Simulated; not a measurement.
**Run report: Hf$_{15}$CoO$_{32}$ (charge −1), geometry relaxation (part 1 of 4)**

The run: geometry relaxation of Hf$_{15}$CoO$_{32}$ (defect cell, 48 atoms in the cell, total charge −1). Method and program: DFT PBEsol, scalar-relativistic, plane waves, PAW, spin-polarised.

The structure derives from a Materials Project entry. It belongs to a series of runs on one base structure; here: Co on a Hf site (a), charge -1, atoms relaxed at the host's cell, started again with a moment of 2 μB.

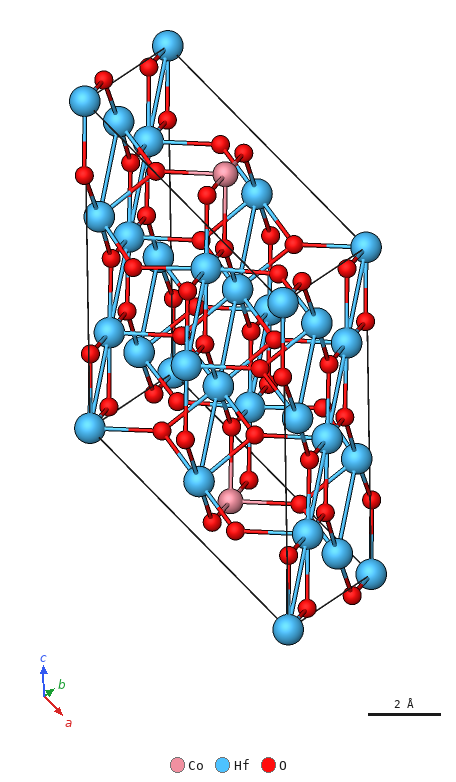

*The starting structure (ball-and-stick view of the cell of the calculation, seen slightly off an axis). An atom can appear more than once, as a periodic image.*

### Input
```yaml
crystal:
  lattice:
    - [4.8301248088, 4.8301248088, -6.4194329124]
    - [-4.8301248088, 4.8301248088, 6.4194329124]
    - [4.8301248088, -4.8301248088, 6.4194329124]
  atoms:
    - { symbol: Co, position: [0.5, 0.5, 0.0], spin: 2.0 }
    - { symbol: Hf, position: [0.5, 0.7460727599, 0.2460727599] }
    - { symbol: Hf, position: [0.5, 0.0, 0.5] }
    - { symbol: Hf, position: [0.5, 0.2539272401, 0.7539272401] }
    - { symbol: Hf, position: [0.0, 0.0, 0.0] }
    - { symbol: Hf, position: [0.0, 0.25, 0.25] }
    - { symbol: Hf, position: [0.0, 0.5, 0.5] }
    - { symbol: Hf, position: [0.0, 0.75, 0.75] }
    - { symbol: Hf, position: [0.5, 0.3765169985, 0.3725475448] }
    - { symbol: Hf, position: [0.5, 0.6234830015, 0.6274524552] }
    - { symbol: Hf, position: [0.5, 0.8725475448, 0.8765169985] }
    - { symbol: Hf, position: [0.5, 0.1274524552, 0.1234830015] }
    - { symbol: Hf, position: [-0.0089449131, 0.8697131855, 0.3697131855] }
    - { symbol: Hf, position: [0.0089449131, 0.1302868145, 0.6302868145] }
    - { symbol: Hf, position: [0.0089449131, 0.3786580986, 0.8786580986] }
    - { symbol: Hf, position: [-0.0089449131, 0.6213419014, 0.1213419014] }
    - { symbol: O, position: [0.5, 0.5266241476, 0.2225797079] }
    - { symbol: O, position: [0.5, 0.7773520536, 0.4726099937] }
    - { symbol: O, position: [0.5, 0.0273900063, 0.7226479464] }
    - { symbol: O, position: [0.5, 0.2774202921, 0.9733758524] }
    - { symbol: O, position: [0.9971408197, 0.0261945886, 0.2209258606] }
    - { symbol: O, position: [1.0028591803, 0.2790741394, 0.4738054114] }
    - { symbol: O, position: [1.0028591803, 0.5290537689, 0.7237850408] }
    - { symbol: O, position: [0.9971408197, 0.7762149592, 0.9709462311] }
    - { symbol: O, position: [0.3039589683, 0.1506416339, 0.1533173343] }
    - { symbol: O, position: [0.3041919484, 0.4020959742, 0.4020959742] }
    - { symbol: O, position: [0.3039589683, 0.6533173343, 0.6506416339] }
    - { symbol: O, position: [0.3041919484, 0.9020959742, 0.9020959742] }
    - { symbol: O, position: [0.7927995511, 0.6463997755, 0.1463997755] }
    - { symbol: O, position: [0.8064307766, 0.9055073381, 0.4055073381] }
    - { symbol: O, position: [0.8104134929, 0.1552067465, 0.6552067465] }
    - { symbol: O, position: [0.8064307766, 0.4009234386, 0.9009234386] }
    - { symbol: O, position: [0.6960410317, 0.3466826657, 0.3493583661] }
    - { symbol: O, position: [0.6958080516, 0.5979040258, 0.5979040258] }
    - { symbol: O, position: [0.6960410317, 0.8493583661, 0.8466826657] }
    - { symbol: O, position: [0.6958080516, 0.0979040258, 0.0979040258] }
    - { symbol: O, position: [0.1895865071, 0.8447932535, 0.3447932535] }
    - { symbol: O, position: [0.1935692234, 0.0944926619, 0.5944926619] }
    - { symbol: O, position: [0.2072004489, 0.3536002245, 0.8536002245] }
    - { symbol: O, position: [0.1935692234, 0.5990765614, 0.0990765614] }
    - { symbol: O, position: [0.5, 0.2226479464, 0.5273900063] }
    - { symbol: O, position: [0.5, 0.4733758524, 0.7774202921] }
    - { symbol: O, position: [0.5, 0.7225797079, 0.0266241476] }
    - { symbol: O, position: [0.5, 0.9726099937, 0.2773520536] }
    - { symbol: O, position: [0.9971408197, 0.7209258606, 0.5261945886] }
    - { symbol: O, position: [1.0028591803, 0.9738054114, 0.7790741394] }
    - { symbol: O, position: [1.0028591803, 0.2237850408, 0.0290537689] }
    - { symbol: O, position: [0.9971408197, 0.4709462311, 0.2762149592] }
  host:
    lattice:
      - [4.8301248088, 0.0, 0.0]
      - [0.0, 4.8301248088, 0.0]
      - [0.0, 0.0, 3.2097164562]
    atoms:
      - { symbol: Hf, position: [0.0, 0.0, 0.0] }
      - { symbol: Hf, position: [0.5, 0.5, 0.5] }
      - { symbol: O, position: [0.1949699035, 0.8050300965, 0.5] }
      - { symbol: O, position: [0.3050300965, 0.3050300965, 0.0] }
      - { symbol: O, position: [0.6949699035, 0.6949699035, 0.0] }
      - { symbol: O, position: [0.8050300965, 0.1949699035, 0.5] }
total_charge: -1
basis:
  ecutwfc: 420
  xc_grid: 2
kpoints:
  mp_grid: { grid: [2, 2, 2], shift: [0.5, 0.5, 0.5] }
hamiltonian:
  xc: pbesol
scf:
  occupations: { method: gaussian, width: 0.01 }
output:
  forces: true
  stress: false
  eigenvalues: true
  populations: true
  charged_corrections:
    defect_position: [0.5, 0.5, 0.0]
    epsilon: [[27.3137, 0.0, 0.0], [0.0, 27.3137, 0.0], [0.0, 0.0, 31.239]]
  write_density: true
  write_potential: true
  elf: true
  volumetric_format: npy
magnetization:
  spin_polarized: true
relax:
  adjacent_minimum: "off"
  f_tol: 0.025
  max_steps: 45
```

Hardware: 4 threads of AMD EPYC (Zen 3), 24 GiB of memory available, shared host.

Run as:
```bash
dft run input.yaml --threads 4 --pin off --max-ram 10240MiB --backend cpu --events-out ev --progress --plain --runs-dir out
```

### The program's output
```
Engine: dft, x86_64-unknown-linux-gnu
Pseudopotentials: kind: paw
Pseudopotential: Co, paw, valence charge 17, recommended cutoff 420 eV (normal), Co.paw
Pseudopotential: Hf, paw, valence charge 26, recommended cutoff 420 eV (normal), Hf.paw
Pseudopotential: O, paw, valence charge 6, recommended cutoff 420 eV (normal), O.paw
Functional definition: PBEsol
  exchange = pbesol_x
  correlation = pbesol_c
Crystal: 48 atoms, lattice volume = 599.064 Å³
Basis set: ecut = 420 eV, 11689 PW (Γ), exchange–correlation on 128×128×128 points (8 copies of the dense FFT grid, shifted against one another)
Bands: 362, of which v1, the nominal top of the filled ones, is band 300 counted from 1 (299 counted from 0)
Symmetry: 8 space group operations
Space group: Fmmm (ITA 69), of the structure as read, at distance tolerance 8.4e-5 Å
Magnetic group: BNS 69.521 (UNI 619), of the structure as read, at distance tolerance 8.4e-5 Å
k-points: 3 of 8
Non-local potential: Co, projectors of the file, l = 0: 3, l = 1: 2, l = 2: 3, l = 3: 1
Non-local potential: Hf, projectors of the file, l = 0: 3, l = 1: 2, l = 2: 2, l = 3: 3
Non-local potential: O, projectors of the file, l = 0: 2, l = 1: 2, l = 2: 1
PAW form: soft (Blöchl's): semilocal exchange-correlation on the pseudo side does not see the compensation charge
PAW frozen core: Co, regenerated for the run's functional, and the local potential with it (the file was generated under x = pbe(κ = 0.804, μ = 0.2195149727645171), c = pbe(β = 0.06672455060314922))
PAW frozen core: Hf, regenerated for the run's functional, and the local potential with it (the file was generated under x = pbe(κ = 0.804, μ = 0.2195149727645171), c = pbe(β = 0.06672455060314922))
PAW frozen core: O, regenerated for the run's functional, and the local potential with it (the file was generated under x = pbe(κ = 0.804, μ = 0.2195149727645171), c = pbe(β = 0.06672455060314922))
PAW one-centre angular grid: Co, 590 points (default); XC on 64 Gauss nodes
PAW one-centre angular grid: Hf, 590 points (default); XC on 64 Gauss nodes
PAW one-centre angular grid: O, 110 points (default); XC on 64 Gauss nodes
Initial density: superposition of atomic densities (chi_scale 0.1, normalization cell, long waves kept (reshape's long-wave potential 0.24 eV rms))
Starting moments: Σ|m| = 2 μB on 1 of 48 sites
Initial wavefunctions: pseudopotential atomic-orbital guess
Functional: x = pbesol(κ = 0.804, μ = 0.12345679012345678), c = pbesol(β = 0.046)
SCF iter   1: F=—  HF=-257087.477001 eV  |F-HF|=—  |Δ(HF+E_count)|=         —  Δρ=5.30e-2 (↑4.49e-2 ↓5.30e-2)  dr2=5.92e1  dr2_m=8.70e-1  M=2.859 μB ∫|m|=2.906 μB  β_m=0.30  ethr=3.10e-3  ⟨swp⟩=4.8  Hψ=6477  notcnv=0  defer=90
Mixer restart at iter 1: flushing history
preconditioner: auto → Kerker (q_TF=auto, 2.729 Å⁻¹)  [metal: Δε(μ)=0.003 eV  Ē_g=18.186 eV  σ=0.010 eV  W_gap=0.16  n_scr=196 (ndim 8)  ℏωp=36.0 eV  f_vac=0.008  D(μ)=60.09/eV (n_scr^D=788)]
spin=Collinear: Kerker preconditioning applied to the charge; magnetization (m = ρ↑ − ρ↓) channel mixes plain (no charge-response kernel on spin).
SCF iter   2: F=—  HF=-257080.253166 eV  |F-HF|=—  |Δ(HF+E_count)|=    7.22e0  Δρ=3.38e-2 (↑2.86e-2 ↓3.38e-2)  dr2=2.37e1  dr2_m=1.02e0  M=3.005 μB ∫|m|=3.023 μB  β_m=0.49  ethr=3.10e-3  ⟨swp⟩=3.7  Hψ=4350  notcnv=0  defer=335
SCF iter   3: F=—  HF=-257075.743088 eV  |F-HF|=—  |Δ(HF+E_count)|=    4.51e0  Δρ=1.84e-2 (↑1.43e-2 ↓1.84e-2)  dr2=7.47e0  dr2_m=5.60e-1  M=3.499 μB ∫|m|=3.524 μB  β_m=0.59  ethr=3.10e-3  ⟨swp⟩=2.2  Hψ=2544  notcnv=0  defer=335
SCF iter   4: F=—  HF=-257074.304776 eV  |F-HF|=—  |Δ(HF+E_count)|=    1.44e0  Δρ=7.59e-3 (↑7.59e-3 ↓6.80e-3)  dr2=1.19e0  dr2_m=7.44e-2  M=4.000 μB ∫|m|=4.041 μB  β_m=0.74  ethr=1.25e-3  ⟨swp⟩=2.0  Hψ=4163  notcnv=0  defer=337
SCF iter   5: F=—  HF=-257074.418210 eV  |F-HF|=—  |Δ(HF+E_count)|=   1.13e-1  Δρ=3.35e-3 (↑3.35e-3 ↓3.35e-3)  dr2=5.04e-1  dr2_m=1.98e-3  M=4.000 μB ∫|m|=4.060 μB  β_m=0.72  ethr=1.98e-4  ⟨swp⟩=2.8  Hψ=4352  notcnv=0  defer=340
SCF iter   6: F=—  HF=-257074.309358 eV  |F-HF|=—  |Δ(HF+E_count)|=   1.09e-1  Δρ=2.18e-3 (↑1.41e-3 ↓2.18e-3)  dr2=2.05e-1  dr2_m=6.51e-3  M=4.000 μB ∫|m|=4.068 μB  β_m=0.86  ethr=8.40e-5  ⟨swp⟩=2.5  Hψ=4016  notcnv=0  defer=340
preconditioner: auto → Resta (q_TF=auto, 2.729 Å⁻¹)  ε∞=5.2  [insulator: Δε(μ)=0.223 eV  Ē_g=17.449 eV  σ=0.010 eV  W_gap=1.00  n_scr=196 (ndim 8)  ℏωp=36.0 eV  f_vac=0.073  D(μ)=0.00/eV (n_scr^D=0)  ε∞_Penn≈5.2]
spin=Collinear: Resta preconditioning applied to the charge; magnetization (m = ρ↑ − ρ↓) channel mixes plain (no charge-response kernel on spin).
SCF iter   7: F=—  HF=-257074.287884 eV  |F-HF|=—  |Δ(HF+E_count)|=         —  Δρ=1.92e-3 (↑1.92e-3 ↓1.67e-3)  dr2=6.19e-2  dr2_m=5.83e-4  M=4.000 μB ∫|m|=4.073 μB  β_m=0.86  ethr=3.41e-5  ⟨swp⟩=3.0  Hψ=4348  notcnv=0  defer=344
Mixer restart at iter 7: flushing history
SCF iter   8: F=—  HF=-257074.287302 eV  |F-HF|=—  |Δ(HF+E_count)|=   5.81e-4  Δρ=2.08e-3 (↑1.45e-3 ↓2.08e-3)  dr2=4.82e-2  dr2_m=1.24e-3  M=4.000 μB ∫|m|=4.070 μB  β_m=0.68  ethr=1.03e-5  ⟨swp⟩=3.3  Hψ=4020  notcnv=0  defer=344
SCF iter   9: F=—  HF=-257074.276039 eV  |F-HF|=—  |Δ(HF+E_count)|=   1.13e-2  Δρ=4.50e-4 (↑4.50e-4 ↓3.75e-4)  dr2=5.07e-3  dr2_m=2.49e-5  M=4.000 μB ∫|m|=4.072 μB  β_m=0.74  ethr=8.03e-6  ⟨swp⟩=2.5  Hψ=4177  notcnv=0  defer=344
SCF iter  10: F=—  HF=-257074.276104 eV  |F-HF|=—  |Δ(HF+E_count)|=   6.46e-5  Δρ=4.58e-4 (↑2.70e-4 ↓4.58e-4)  dr2=2.41e-3  dr2_m=8.90e-5  M=4.000 μB ∫|m|=4.072 μB  β_m=0.63  ethr=8.45e-7  ⟨swp⟩=2.5  Hψ=4175  notcnv=0  defer=344
SCF iter  11: F=—  HF=-257074.275873 eV  |F-HF|=—  |Δ(HF+E_count)|=   2.31e-4  Δρ=6.31e-5 (↑5.79e-5 ↓6.31e-5)  dr2=6.05e-5  dr2_m=7.58e-6  M=4.000 μB ∫|m|=4.072 μB  β_m=0.79  ethr=4.01e-7  ⟨swp⟩=2.0  Hψ=3984  notcnv=0  defer=344
SCF iter  12: F=—  HF=-257074.275909 eV  |F-HF|=—  |Δ(HF+E_count)|=   3.66e-5  Δρ=4.34e-5 (↑2.82e-5 ↓4.34e-5)  dr2=2.04e-5  dr2_m=1.77e-6  M=4.000 μB ∫|m|=4.072 μB  β_m=0.73  ethr=1.01e-8  ⟨swp⟩=2.0  Hψ=3697  notcnv=0  defer=344
SCF iter  13: F=—  HF=-257074.275909 eV  |F-HF|=—  |Δ(HF+E_count)|=   5.30e-9  Δρ=2.78e-5 (↑1.18e-5 ↓2.78e-5)  dr2=7.61e-6  dr2_m=5.36e-7  M=4.000 μB ∫|m|=4.072 μB  β_m=0.71  ethr=3.41e-9  ⟨swp⟩=2.0  Hψ=3963  notcnv=0  defer=344
SCF iter  14: F=-257074.275909 eV  HF=-257074.275909 eV  |F-HF|=5.97e-7  |Δ(HF+E_count)|=   4.60e-8  Δρ=6.25e-6 (↑4.98e-6 ↓6.25e-6)  dr2=7.91e-7  dr2_m=1.27e-8  M=4.000 μB ∫|m|=4.072 μB  ethr=1.27e-9  ⟨swp⟩=16.7  Hψ=20626  notcnv=0
SCF 1 converged in 14 iterations: F = -257074.275909 eV  dr2 = 7.91e-7
  greatest PAW one-centre occupation: 1.002 electrons in one spin orbital (limit 2), on the Co atom at site 0 (counted from 0), in its partial waves of l = 1
relax step   1: F+E_penalty+E_count = -257074.27590881 eV  Δ(F+E_penalty+E_count) = +0.000e0 eV  max|allowed force component| = 6.155e-3 eV/Å  Δτ_max = 0.0000 Å  (14 SCF iters, dr2 threshold 1.56e-5 eV, accepted)
Initial density: handed on by an earlier stage of this run
Starting moments: Σ|m| = 2 μB on 1 of 48 sites; this step starts from the density that it was given
Initial wavefunctions: those handed on with the density
iter 1 solved again at ethr=8.45e-11 eV; its pass at ethr=3.10e-3 eV (dr2=5.07e-7 eV) is discarded
SCF iter   1: F=—  HF=-257074.275909 eV  |F-HF|=—  |Δ(HF+E_count)|=         —  Δρ=4.56e-6 (↑4.47e-6 ↓4.56e-6)  dr2=5.09e-7  dr2_m=3.61e-9  M=4.000 μB ∫|m|=4.072 μB  β_m=0.65  ethr=8.45e-11  ⟨swp⟩=1.0  Hψ=5052  notcnv=0
preconditioner: auto → Resta (q_TF=auto, 2.729 Å⁻¹)  ε∞=5.3  [insulator: Δε(μ)=0.172 eV  Ē_g=17.429 eV  σ=0.010 eV  W_gap=1.00  n_scr=196 (ndim 8)  ℏωp=36.0 eV  f_vac=0.084  D(μ)=0.00/eV (n_scr^D=0)  ε∞_Penn≈5.3]
spin=Collinear: Resta preconditioning applied to the charge; magnetization (m = ρ↑ − ρ↓) channel mixes plain (no charge-response kernel on spin).
SCF iter   2: F=—  HF=-257074.275909 eV  |F-HF|=—  |Δ(HF+E_count)|=   6.25e-8  Δρ=2.90e-6 (↑2.90e-6 ↓2.80e-6)  dr2=1.43e-7  dr2_m=5.31e-10  M=4.000 μB ∫|m|=4.072 μB  β_m=0.42  ethr=8.45e-11  ⟨swp⟩=2.0  Hψ=3972  notcnv=0
SCF iter   3: F=—  HF=-257074.275909 eV  |F-HF|=—  |Δ(HF+E_count)|=   1.30e-8  Δρ=1.68e-6 (↑1.56e-6 ↓1.68e-6)  dr2=6.72e-8  dr2_m=6.82e-10  M=4.000 μB ∫|m|=4.072 μB  β_m=0.66  ethr=2.38e-11  ⟨swp⟩=2.0  Hψ=3972  notcnv=0
SCF iter   4: F=—  HF=-257074.275909 eV  |F-HF|=—  |Δ(HF+E_count)|=   6.96e-8  Δρ=1.22e-6 (↑5.95e-7 ↓1.22e-6)  dr2=1.73e-8  dr2_m=2.60e-9  M=4.000 μB ∫|m|=4.072 μB  β_m=0.83  ethr=1.12e-11  ⟨swp⟩=2.0  Hψ=3972  notcnv=0
SCF iter   5: F=-257074.275909 eV  HF=-257074.275909 eV  |F-HF|=6.11e-8  |Δ(HF+E_count)|=   1.96e-8  Δρ=2.87e-6 (↑5.59e-7 ↓2.87e-6)  dr2=6.57e-8  dr2_m=9.56e-9  M=4.000 μB ∫|m|=4.072 μB  ethr=2.88e-12  ⟨swp⟩=5.7  Hψ=13598  notcnv=0
SCF 2 converged in 5 iterations: F = -257074.275909 eV  dr2 = 6.57e-8
relax step   2: F+E_penalty+E_count = -257074.27590937 eV  Δ(F+E_penalty+E_count) = -5.602e-7 eV  max|allowed force component| = 6.371e-3 eV/Å  Δτ_max = 0.0000 Å  (5 SCF iters, accepted)
```

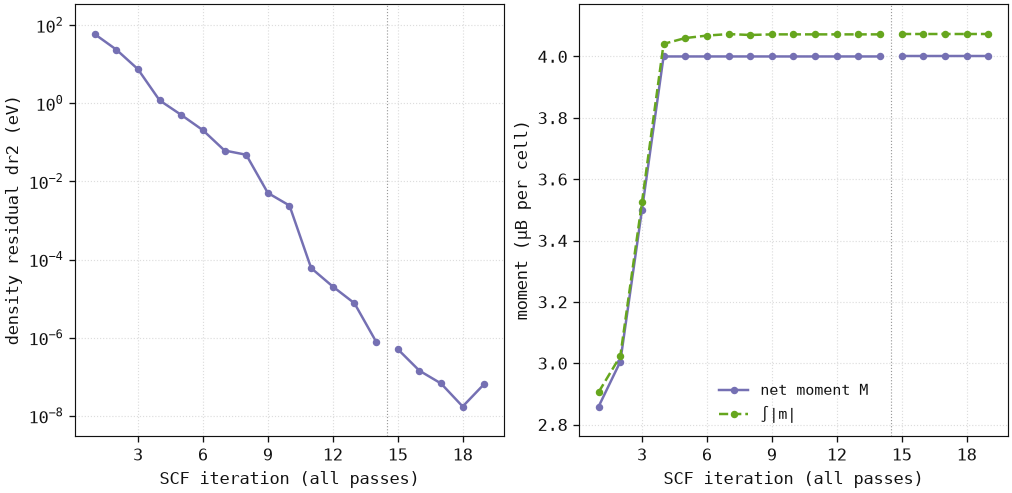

*Convergence of the self-consistent field: density residual dr2 and magnetic moment against the SCF iteration. The dotted lines part the SCF passes of the relaxation: geometry steps, rejected trials and re-solves on a re-selected basis.*

The passes take 14 and 5 iterations. The net moment goes from 2.9 to 4.0 μB per cell.

```
SCF converged after 5 iterations
Magnetization: 4.0000 μB (302.0000 up, 298.0000 down)
Absolute magnetization: 4.0734 μB (∫|ρ↑−ρ↓|, with the PAW one-centre terms)
Spin contamination: 0.0063 ħ² per cell (⟨S²⟩ above its minimum at these occupations)
Per-site moments (μB) at R_I (Å): [(2.8525932992102123, 0.8250261424840004), (0.001258884010253516, 0.84777280696246), (0.0005977746408123376, 0.8608612604199372), (0.0012588840102532102, 0.8477728069624602), (6.492269457763408e-5, 0.856503400323178), (0.0004764087335741797, 0.8571266889594084), (6.492269457687353e-5, 0.8565034003231777), (0.00047640873357422035, 0.8571266889594084), (0.002551885742216639, 0.8455263363231373), (0.0025518857422164665, 0.8455263363231368), (0.002551885742216662, 0.8455263363231368), (0.002551885742216394, 0.8455263363231366), (0.003913824917385825, 0.8549439388755508), (0.003913824917385644, 0.8549439388755508), (0.003913824917385801, 0.8549439388755509), (0.0039138249173856455, 0.8549439388755502), (0.1132092370717846, 0.8455263363231373), (0.002270269376406118, 0.8608612604199372), (0.002270269376406119, 0.8608612604199372), (0.1132092370717841, 0.8455263363231366), (0.0025007236633746103, 0.8598324186669917), (0.0025007236633745305, 0.8598324186669926), (0.002500723663374625, 0.8598324186669914), (0.0025007236633743475, 0.8598324186669926), (0.0006476083814088672, 0.856503400323178), (0.006213936602122668, 0.8571266889594084), (0.0006476083814089679, 0.8565034003231777), (0.006213936602122748, 0.8571266889594086), (0.13957271070484117, 0.8250261424840004), (0.006619845708736887, 0.8549439388755508), (0.006319663024568484, 0.863418732979081), (0.006619845708737015, 0.8549439388755502), (0.0006476083814090152, 0.856503400323178), (0.006213936602122829, 0.8571266889594084), (0.0006476083814090075, 0.856503400323178), (0.006213936602122623, 0.8571266889594086), (0.006319663024568505, 0.8634187329790809), (0.0066198457087368705, 0.8549439388755508), (0.13957271070484112, 0.8250261424840004), (0.006619845708736879, 0.8549439388755509), (0.0022702693764061637, 0.8608612604199373), (0.11320923707178447, 0.8455263363231368), (0.1132092370717844, 0.8455263363231368), (0.0022702693764061464, 0.8608612604199372), (0.0025007236633746966, 0.8598324186669917), (0.002500723663374674, 0.8598324186669913), (0.0025007236633744607, 0.8598324186669917), (0.002500723663374555, 0.8598324186669931)]
Free energy (F): -257074.275909 eV
Harris-Foulkes:  -257074.275909 eV  (|F-HF|=6.11e-8)
Internal energy: -257074.275909 eV  (E = F + TS)
E sigma→0 (E₀):  -257074.275909 eV
Fermi energy:    12.748447 eV
--- Per-component energies (eV) ---
  E_band       = -1473.007340
  E_kinetic    = 12351.448164
  E_local      = -102488.993914  (includes V_loc(G=0)·N_el)
  E_nonlocal   = -16550.126544
  E_hartree    = 46352.088992
  E_xc         = -6948.202883
  E_vxc        = -7177.274323  (∫ρ·V_xc dr)
  E_paw        = -108464.842830  (= ΣΔE_a)
  E_vpaw       = 19687.691392  (= ΣTr[D̂ρ^β])
  E_aug_tail   = 0.079600  (compensation charges beyond the density's cutoff)
  E_ewald      = -81345.810499
  E_core_change = 20.084006  (= ΣΔE_core)
  E_smearing   = -0.000000  (= −TS)
  E_closure    = 0.000000  (closes the sum)
  E_deformation_potential = -21.072098  (in the stress; not in F)
  Σ components = -257074.275909   (vs F -257074.275909, Δ=0.00e0)
```

Time and hardware: the PBEsol relaxation behind this (48 atoms in its input) took 1.8 min of wall time on 4 threads of AMD EPYC 7B13 (Zen 3). The machine was shared, so the time is rough. The program was a development build.
